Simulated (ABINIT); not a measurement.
# KI (Pm-3m): G0W0 in ABINIT against the k mesh

Aim: move the k mesh of a G0W0 run on KI (Pm-3m) over a wide range.

Calculated with ABINIT 10.8.3; LDA and many-body steps on it, plane waves.

## Step 1: The starting structure

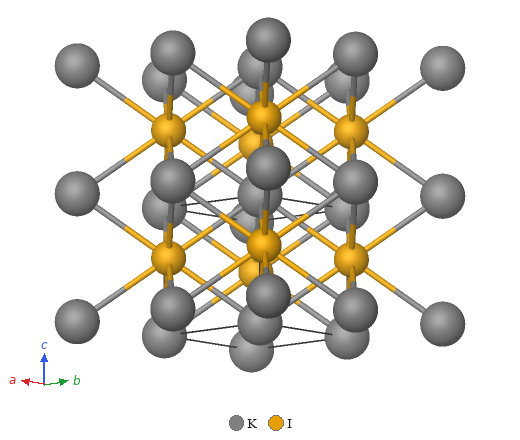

Start, viewed from a free direction; potassium grey, iodine orange. 2×2×2 cells are drawn. Some periodic images of atoms are drawn too.

Coordinates:

```cif
data_structure
_symmetry_space_group_name_H-M 'P 1'
_symmetry_Int_Tables_number 1
_cell_length_a 4.2912
_cell_length_b 4.2912
_cell_length_c 4.2912
_cell_angle_alpha 90.000
_cell_angle_beta 90.000
_cell_angle_gamma 90.000
_cell_volume 79.02
loop_
_atom_site_label
_atom_site_type_symbol
_atom_site_fract_x
_atom_site_fract_y
_atom_site_fract_z
_atom_site_occupancy
K1 K 0.00000 0.00000 0.00000 1
I2 I 0.50000 0.50000 0.50000 1
```

The cell and positions are those that the Materials Project relaxed with its own functionals (PBE, PBE+U or r2SCAN), kept fixed. This is not the form that KI usually takes at ambient conditions. Spin-orbit coupling is left out unless a step names it.

## Step 2: Empty states on the mesh, 2×2×2 mesh, 144 bands

This step: ABINIT 10.8.3; DFT, LDA, plane waves, norm-conserving pseudopotentials.

The sums over transitions need many empty states on a uniform mesh; this step solves for them.

run.abi reads:

```
acell 3*1.0 Angstrom
rprim 
  4.291196660000 0.000000000000 0.000000000000
  0.000000000000 4.291196660000 0.000000000000
  0.000000000000 0.000000000000 4.291196660000
ntypat 2
znucl 19 53
natom 2
typat 1 2
xred 
  0.000000000000 0.000000000000 0.000000000000
  0.500000000000 0.500000000000 0.500000000000
pp_dirpath "pseudos"
pseudos "K.upf, I.upf"
ecut 32
ngkpt 2 2 2
nshiftk 1
shiftk 0 0 0
kptopt 1
chksymbreak 0
irdden 1
istwfk *1
nband 144
prtvol 0
optdriver 6
gwr_task "HDIAGO"
paral_kgb 0
occopt 1
indata_prefix "in"
outdata_prefix "out"
tmpdata_prefix "tmp"
```

Started as:

```sh
> OMP_NUM_THREADS=1 mpirun -n 4 abinit run.abi > log
```

Numbers of over 12 decimals in the logs are rounded to 6 here.

What it wrote:

```text
.Version 10.8.3 of ABINIT. v10.8.2 released Aug 2026.

 Symmetries : space group Pm -3 m (#221); Bravais cP (primitive cubic)
[... echo of the input left out ...]
== DATASET  1 ==================================================================
-   mpi_nproc: 4, omp_nthreads: 1 (-1 if OMP is not activated)

--- !DatasetInfo
iteration_state: {dtset: 1, }
dimensions: {natom: 2, nkpt: 4, mband: 144, nsppol: 1, nspinor: 1, nspden: 1, mpw: 4636, }
cutoff_energies: {ecut:  32.0, pawecutdg:  -1.0, }
[...]
Indirect band gap semiconductor
 Fundamental gap:     2.984 (eV)
   VBM:     1.313 (eV) at k: [ 5.0000E-01,  5.0000E-01,  0.0000E+00]
   CBM:     4.297 (eV) at k: [ 0.0000E+00,  0.0000E+00,  0.0000E+00]
 Direct gap:         3.352 (eV) at k: [ 0.0000E+00,  0.0000E+00,  0.0000E+00]

== END DATASET(S) ==============================================================
================================================================================

 -outvars: echo values of variables after computation  --------
           etotal      0.0000000000E+00
            nband         144
             nkpt           4
          spgroup         221
 [... the other variables as echoed above ...]

 Calculation completed.
```

Run time: 69 s. Hardware: 4 MPI ranks of Arm Neoverse V1, shared host; peak memory 4.8 GiB; 4.6 min of CPU time.

This step gave:

```
gap                                                           : 2.984 eV
k of the valence top                                          : 0.5, 0.5, 0
k of the conduction bottom                                    : 0, 0, 0
least direct gap                                              : 3.352 eV
k points computed                                             : 4
lowest point of the top converged band, above the valence top : 69.7366 eV
```

On this mesh the gap is 2.984 eV.

The density comes from a self-consistent run that is not shown.

## Step 3: Empty states on the mesh, 1×1×1 mesh, 44 bands

Edit run.abi of step 2 so:

```diff
@@ -15,3 +15,3 @@
 ecut 32
-ngkpt 2 2 2
+ngkpt 1 1 1
 nshiftk 1
@@ -20,10 +20,10 @@
 chksymbreak 0
+iscf -2
 irdden 1
 istwfk *1
-nband 144
+nband 44
+nbdbuf 4
+tolwfr 1e-09
+nstep 60
 prtvol 0
-optdriver 6
-gwr_task "HDIAGO"
-paral_kgb 0
-occopt 1
 indata_prefix "in"
```

What it wrote:

```text
.Version 10.8.3 of ABINIT. v10.8.2 released Aug 2026.

 Symmetries : space group Pm -3 m (#221); Bravais cP (primitive cubic)
[... echo of the input left out ...]
== DATASET  1 ==================================================================
-   mpi_nproc: 4, omp_nthreads: 1 (-1 if OMP is not activated)
-    --> not optimal distribution: autoparal keyword recommended in input file <--

--- !DatasetInfo
iteration_state: {dtset: 1, }
dimensions: {natom: 2, nkpt: 1, mband: 44, nsppol: 1, nspinor: 1, nspden: 1, mpw: 4625, }
cutoff_energies: {ecut:  32.0, pawecutdg:  -1.0, }
[...]
0.56081    0.69060    0.71541    0.71541    0.75086    0.89210    0.89210    0.89210
   0.98097    0.98097    0.98097    1.02836    1.02836    1.02836    1.04899    1.04899
   1.06195    1.20944    1.20944    1.21073

== END DATASET(S) ==============================================================
================================================================================

 -outvars: echo values of variables after computation  --------
            nband          44
             nkpt           1
          spgroup         221
 [... the other variables as echoed above ...]

 Calculation completed.
```

It took 5.7 s on 4 MPI ranks; peak memory 0.24 GiB; 22 s of CPU time.

Numbers from this step:

* gap: 3.352 eV
* k of the valence top: 0, 0, 0
* k of the conduction bottom: 0, 0, 0
* least direct gap: 3.352 eV
* k points computed: 1
* lowest point of the top converged band, above the valence top: 27.60 eV

On this mesh the gap is 3.352 eV.

## Step 4: Empty states on the mesh, 4×4×4 mesh, 44 bands

Edit run.abi of step 3 so:

```diff
@@ -15,3 +15,3 @@
 ecut 32
-ngkpt 1 1 1
+ngkpt 4 4 4
 nshiftk 1
```

What it wrote:

```text
.Version 10.8.3 of ABINIT. v10.8.2 released Aug 2026.

 Symmetries : space group Pm -3 m (#221); Bravais cP (primitive cubic)
[... echo of the input left out ...]
== DATASET  1 ==================================================================
-   mpi_nproc: 4, omp_nthreads: 1 (-1 if OMP is not activated)

--- !DatasetInfo
iteration_state: {dtset: 1, }
dimensions: {natom: 2, nkpt: 10, mband: 44, nsppol: 1, nspinor: 1, nspden: 1, mpw: 4636, }
cutoff_energies: {ecut:  32.0, pawecutdg:  -1.0, }
[...]
0.56081    0.69060    0.71541    0.71541    0.75086    0.89210    0.89210    0.89210
   0.98097    0.98097    0.98097    1.02836    1.02836    1.02836    1.04899    1.04899
   1.06195    1.20944    1.20944    1.21073
 prteigrs : prtvol=0 or 1, do not print more k-points.

== END DATASET(S) ==============================================================
================================================================================

 -outvars: echo values of variables after computation  --------
            nband          44
             nkpt          10
          spgroup         221
 [... the other variables as echoed above ...]

 Calculation completed.
```

Run time: 15 s. Hardware: 4 MPI ranks; peak memory 0.29 GiB; 62 s of CPU time.

This step gave:

```
gap                                                           : 2.984 eV
k of the valence top                                          : 0.5, 0.5, 0
k of the conduction bottom                                    : 0, 0, 0
least direct gap                                              : 3.352 eV
k points computed                                             : 10
lowest point of the top converged band, above the valence top : 26.36 eV
```

On this mesh the gap is 2.984 eV.

## Step 5: Screening, 1×1×1 mesh, 40 bands, screening to 106.1 eV

The RPA dielectric matrix is built and inverted for each q.

This step: RPA screening on LDA, plane waves, norm-conserving pseudopotentials.

Edit run.abi of step 4 so:

```diff
@@ -15,3 +15,3 @@
 ecut 32
-ngkpt 4 4 4
+ngkpt 1 1 1
 nshiftk 1
@@ -20,10 +20,11 @@
 chksymbreak 0
-iscf -2
-irdden 1
 istwfk *1
-nband 44
-nbdbuf 4
-tolwfr 1e-09
-nstep 60
-prtvol 0
+occopt 1
+irdwfk 1
+optdriver 3
+nband 40
+ecuteps 3.9
+inclvkb 2
+awtr 1
+symchi 1
 indata_prefix "in"
```

What it wrote:

```text
.Version 10.8.3 of ABINIT. v10.8.2 released Aug 2026.

 Symmetries : space group Pm -3 m (#221); Bravais cP (primitive cubic)
[... echo of the input left out ...]
== DATASET  1 ==================================================================
-   mpi_nproc: 4, omp_nthreads: 1 (-1 if OMP is not activated)

--- !DatasetInfo
iteration_state: {dtset: 1, }
dimensions: {natom: 2, nkpt: 1, mband: 40, nsppol: 1, nspinor: 1, nspden: 1, mpw: 4625, }
cutoff_energies: {ecut:  32.0, pawecutdg:  -1.0, }
electrons: {nelect:   1.60000000E+01, charge:   0.00000000E+00, occopt:   1.00000000E+00, tsmear:   1.00000000E-02, }

 SCREENING: Calculation of the susceptibility and dielectric matrices

 Based on a program developped by R.W. Godby, V. Olevano, G. Onida, and L. Reining.
 Incorporated in ABINIT by V. Olevano, G.-M. Rignanese, and M. Torrent.
.Using double precision arithmetic ; gwpc =  8

[... cell and pseudopotentials left out ...]
--------------------------------------------------------------------------------

 ==== K-mesh for the wavefunctions ====
 Number of points in the irreducible wedge :     1
[... list of points left out ...]
 Together with 48 symmetry operations and time-reversal symmetry
 yields     1 points in the full Brillouin Zone.

 ==== Q-mesh for the screening function ====
 Number of points in the irreducible wedge :     1
[... list of points left out ...]
 Together with 48 symmetry operations and time-reversal symmetry
 yields     1 points in the full Brillouin Zone.

 setmesh: FFT mesh size selected  =    27x   27x   27
          total number of points  =        19683

 vcoul_init : cutoff-mode = AUXILIARY_FUNCTION
 q-points for optical limit:   1
     1)      0.000010    0.000020    0.000030

- screening: taking advantage of time-reversal symmetry
- Maximum band index for partially occupied states nbvw = 8
- Remaining bands to be divided among processors   nbcw = 32
- Number of bands treated by each node ~8

 Number of electrons calculated from density =   16.0000; Expected =   16.0000
 average of density, n =  0.030005
 r_s =    1.9964
 omega_plasma =   16.7090 [eV]

 calculating chi0 at frequencies [eV] :
  1    0.000000E+00    0.000000E+00
  2    0.000000E+00    1.670897E+01

--------------------------------------------------------------------------------
  q-point number  1        q = ( 0.000000, 0.000000, 0.000000) [r.l.u.]
--------------------------------------------------------------------------------
[... chi0 elements left out ...]
 For q-point:  0.000010 0.000020 0.000030
  dielectric constant =  12.3742
  dielectric constant without local fields =  15.2535

  Average fulfillment of the sum rule on Im[epsilon] for q-point    1 :     53.13  [%]
[... wings left out ...]
== END DATASET(S) ==============================================================
================================================================================

 -outvars: echo values of variables after computation  --------
           etotal      0.0000000000E+00
            nband          40
             nkpt           1
          spgroup         221
 [... the other variables as echoed above ...]

 Calculation completed.
```

Wall time 2.5 s (4 MPI ranks); peak memory 0.1 GiB.

Numbers from this step:

```yaml
eps_infinity_with_local_fields_on_this_mesh_along_the_program_s_q_direction: 12.37
the_same_without_local_fields: 15.25
plasma_frequency: 16.71 eV
plane_waves_in_the_screening_matrix: 179
```

Local fields lower ε∞ by 19 %. On a Γ-centred mesh this coarse the value itself is usually too large, while a short band sum pulls it down.

## Step 6: 1×1×1

This step: G0W0 on LDA, plane waves, norm-conserving pseudopotentials.

Edit run.abi of step 5 so:

```diff
@@ -23,8 +23,15 @@
 irdwfk 1
-optdriver 3
+optdriver 4
 nband 40
+gwcalctyp 0
+ecutsigx 32
+symsigma 1
+nkptgw 1
+kptgw 
+  0.0000000000 0.0000000000 0.0000000000
+bdgw 
+  6 11
 ecuteps 3.9
-inclvkb 2
-awtr 1
-symchi 1
+irdscr 1
+ppmodel 1
 indata_prefix "in"
```

What it wrote:

```text
.Version 10.8.3 of ABINIT. v10.8.2 released Aug 2026.

 Symmetries : space group Pm -3 m (#221); Bravais cP (primitive cubic)
[... echo of the input left out ...]
== DATASET  1 ==================================================================
-   mpi_nproc: 4, omp_nthreads: 1 (-1 if OMP is not activated)

--- !DatasetInfo
iteration_state: {dtset: 1, }
dimensions: {natom: 2, nkpt: 1, mband: 40, nsppol: 1, nspinor: 1, nspden: 1, mpw: 4625, }
cutoff_energies: {ecut:  32.0, pawecutdg:  -1.0, }
electrons: {nelect:   1.60000000E+01, charge:   0.00000000E+00, occopt:   1.00000000E+00, tsmear:   1.00000000E-02, }

 SIGMA: Calculation of the GW corrections

 Based on a program developped by R.W. Godby, V. Olevano, G. Onida, and L. Reining.
 Incorporated in ABINIT by V. Olevano, G.-M. Rignanese, and M. Torrent.
.Using double precision arithmetic ; gwpc =  8

[... cell and pseudopotentials left out ...]
--------------------------------------------------------------------------------

 ==== K-mesh for the wavefunctions ====
 Number of points in the irreducible wedge :     1
[... list of points left out ...]
 Together with 48 symmetry operations and time-reversal symmetry
 yields     1 points in the full Brillouin Zone.

 ==== Q-mesh for screening function ====
 Number of points in the irreducible wedge :     1
[... list of points left out ...]
 Together with 48 symmetry operations and time-reversal symmetry
 yields     1 points in the full Brillouin Zone.

 vcoul_init : cutoff-mode = AUXILIARY_FUNCTION
 q-points for optical limit:   1
     1)      0.000010    0.000020    0.000030
 setmesh: FFT mesh size selected  =    45x   45x   45
          total number of points  =        91125

 Number of electrons calculated from density =   16.0000; Expected =   16.0000
 average of density, n =  0.030005
 r_s =    1.9964
 omega_plasma =   16.7090 [eV]

 === KS Band Gaps ===
  >>>> For spin  1
   Minimum direct gap =   3.3522 [eV], located at k-point      :   0.0000  0.0000  0.0000
   Fundamental gap    =   3.3522 [eV], Top of valence bands at :   0.0000  0.0000  0.0000
                                       Bottom of conduction at :   0.0000  0.0000  0.0000
 SIGMA fundamental parameters:
 PLASMON POLE MODEL  1
 number of plane-waves for SigmaX                 4625
 number of plane-waves for SigmaC and W            179
 number of plane-waves for wavefunctions          4625
 number of bands                                    40
 number of independent spin polarizations            1
 number of spinorial components                      1
 number of k-points in IBZ                           1
 number of q-points in IBZ                           1
 number of symmetry operations                      48
 number of k-points in BZ                            1
 number of q-points in BZ                            1
 number of frequencies for dSigma/dE                 9
 frequency step for dSigma/dE [eV]                0.25
 number of omega for Sigma on real axis              0
 max omega for Sigma on real axis  [eV]           0.00
 zcut for avoiding poles [eV]                     0.10

 EPSILON^-1 parameters (SCR file):
 dimension of the eps^-1 matrix on file            179
 dimension of the eps^-1 matrix used               179
 number of plane-waves for wavefunctions          4625
 number of bands                                    40
 number of q-points in IBZ                           1
 number of frequencies                               2
 number of real frequencies                          1
 number of imag frequencies                          1

 matrix elements of self-energy operator (all in [eV])

 Perturbative Calculation

--- !SelfEnergy_ee
iteration_state: {dtset: 1, }
kpoint     : [   0.000,    0.000,    0.000, ]
spin       : 1
KS_gap     :    3.352
QP_gap     :    3.677
Delta_QP_KS:    0.324
data: !SigmaeeData |
     Band     E0 <VxcDFT>   SigX SigC(E0)      Z dSigC/dE  Sig(E)    E-E0       E
        6   0.944 -11.234 -17.190   4.961   0.737  -0.357 -11.968  -0.733   0.211
        7   0.944 -11.234 -17.190   4.961   0.737  -0.357 -11.968  -0.733   0.211
        8   0.944 -11.234 -17.190   4.961   0.737  -0.357 -11.968  -0.733   0.211
        9   4.297  -7.226  -2.290  -5.472   0.762  -0.312  -7.635  -0.409   3.888
       10   5.876  -7.424  -2.360  -5.411   0.762  -0.312  -7.689  -0.265   5.610
       11   5.876  -7.424  -2.360  -5.411   0.762  -0.312  -7.689  -0.265   5.610

 New Fermi energy :        7.531865E-02 Ha ,    2.049525E+00 eV

 === QP Band Gaps ===
  >>>> For spin  1
   Minimum direct gap =   3.6766 [eV], located at k-point      :   0.0000  0.0000  0.0000
   Fundamental gap    =   3.6766 [eV], Top of valence bands at :   0.0000  0.0000  0.0000
                                       Bottom of conduction at :   0.0000  0.0000  0.0000

== END DATASET(S) ==============================================================
================================================================================

 -outvars: echo values of variables after computation  --------
           etotal      0.0000000000E+00
            nband          40
             nkpt           1
          spgroup         221
 [... the other variables as echoed above ...]

 Calculation completed.
```

It took 2.6 s on 4 MPI ranks; peak memory 0.13 GiB; 10 s of CPU time.

Numbers from this step:

```yaml
g0w0_gap_on_the_points_computed: 3.677 eV
starting_gap_on_the_mesh: 3.352 eV
k_of_the_valence_top: 0, 0, 0
k_of_the_conduction_bottom: 0, 0, 0
z_at_the_valence_top: 0.737
z_at_the_conduction_bottom: 0.762
least_direct_g0w0_gap_on_the_computed_points: 3.677 eV
```

## Step 7: Screening, 2×2×2 mesh, 40 bands, screening to 106.1 eV

This step: RPA screening on LDA, plane waves, norm-conserving pseudopotentials.

Edit run.abi of step 6 so:

```diff
@@ -15,3 +15,3 @@
 ecut 32
-ngkpt 1 1 1
+ngkpt 2 2 2
 nshiftk 1
@@ -23,15 +23,8 @@
 irdwfk 1
-optdriver 4
+optdriver 3
 nband 40
-gwcalctyp 0
-ecutsigx 32
-symsigma 1
-nkptgw 1
-kptgw 
-  0.0000000000 0.0000000000 0.0000000000
-bdgw 
-  6 11
 ecuteps 3.9
-irdscr 1
-ppmodel 1
+inclvkb 2
+awtr 1
+symchi 1
 indata_prefix "in"
```

What it wrote:

```text
.Version 10.8.3 of ABINIT. v10.8.2 released Aug 2026.

 Symmetries : space group Pm -3 m (#221); Bravais cP (primitive cubic)
[... echo of the input left out ...]
== DATASET  1 ==================================================================
-   mpi_nproc: 4, omp_nthreads: 1 (-1 if OMP is not activated)

--- !DatasetInfo
iteration_state: {dtset: 1, }
dimensions: {natom: 2, nkpt: 4, mband: 40, nsppol: 1, nspinor: 1, nspden: 1, mpw: 4636, }
cutoff_energies: {ecut:  32.0, pawecutdg:  -1.0, }
electrons: {nelect:   1.60000000E+01, charge:   0.00000000E+00, occopt:   1.00000000E+00, tsmear:   1.00000000E-02, }

 SCREENING: Calculation of the susceptibility and dielectric matrices

 Based on a program developped by R.W. Godby, V. Olevano, G. Onida, and L. Reining.
 Incorporated in ABINIT by V. Olevano, G.-M. Rignanese, and M. Torrent.
.Using double precision arithmetic ; gwpc =  8

[... cell and pseudopotentials left out ...]
--------------------------------------------------------------------------------

 ==== K-mesh for the wavefunctions ====
 Number of points in the irreducible wedge :     4
[... list of points left out ...]
 Together with 48 symmetry operations and time-reversal symmetry
 yields     8 points in the full Brillouin Zone.

 ==== Q-mesh for the screening function ====
 Number of points in the irreducible wedge :     4
[... list of points left out ...]
 Together with 48 symmetry operations and time-reversal symmetry
 yields     8 points in the full Brillouin Zone.

 setmesh: FFT mesh size selected  =    27x   27x   27
          total number of points  =        19683

 vcoul_init : cutoff-mode = AUXILIARY_FUNCTION
 q-points for optical limit:   1
     1)      0.000010    0.000020    0.000030

- screening: taking advantage of time-reversal symmetry
- Maximum band index for partially occupied states nbvw = 8
- Remaining bands to be divided among processors   nbcw = 32
- Number of bands treated by each node ~8

 Number of electrons calculated from density =   16.0000; Expected =   16.0000
 average of density, n =  0.030005
 r_s =    1.9964
 omega_plasma =   16.7090 [eV]

 calculating chi0 at frequencies [eV] :
  1    0.000000E+00    0.000000E+00
  2    0.000000E+00    1.670897E+01

--------------------------------------------------------------------------------
  q-point number  1        q = ( 0.000000, 0.000000, 0.000000) [r.l.u.]
--------------------------------------------------------------------------------
[... chi0 elements left out ...]
 For q-point:  0.000010 0.000020 0.000030
  dielectric constant =   4.7922
  dielectric constant without local fields =   5.7419

  Average fulfillment of the sum rule on Im[epsilon] for q-point    1 :     55.87  [%]
[... wings left out ...]
  q-point number  2        q = ( 0.500000, 0.000000, 0.000000) [r.l.u.]
--------------------------------------------------------------------------------
[... chi0 elements left out ...]
  Average fulfillment of the sum rule on Im[epsilon] for q-point    2 :     69.49  [%]

 [... 2 further q-points ...]
```

Run time: 3.3 s. Hardware: 4 MPI ranks; peak memory 0.44 GiB; 13 s of CPU time.

Numbers from this step:

```yaml
eps_infinity_with_local_fields_on_this_mesh_along_the_program_s_q_direction: 4.792
the_same_without_local_fields: 5.742
plasma_frequency: 16.71 eV
plane_waves_in_the_screening_matrix: 179
```

[end of part 1 of 2]

[Paths, hosts, dates, memory and timing lines, banners, echoed tables and standing remarks are left out of the program output.]

[Logs are printed without paths, hosts, clocks, repeated set-up lines and the standing remarks that a program may print on its own settings, such as how far it seeks lower states.]

[Runs of the session that timed out or met a known fault of the program may be left out.]

[Hosts, paths, dates, database ids (printed as entryN), source tags and the programs' standing remarks are cut or masked in the printed files.]

[G0W0 gaps are taken among the corrected bands and points alone; a level outside them can change the order at an edge.]

[Where the unnamed code stands beside ABINIT at settings called matched, ABINIT's density can come from a denser mesh and the files from another edition; pairs whose starting gaps differed by over 0.03 eV were left out, so agreement reads better than it is.]
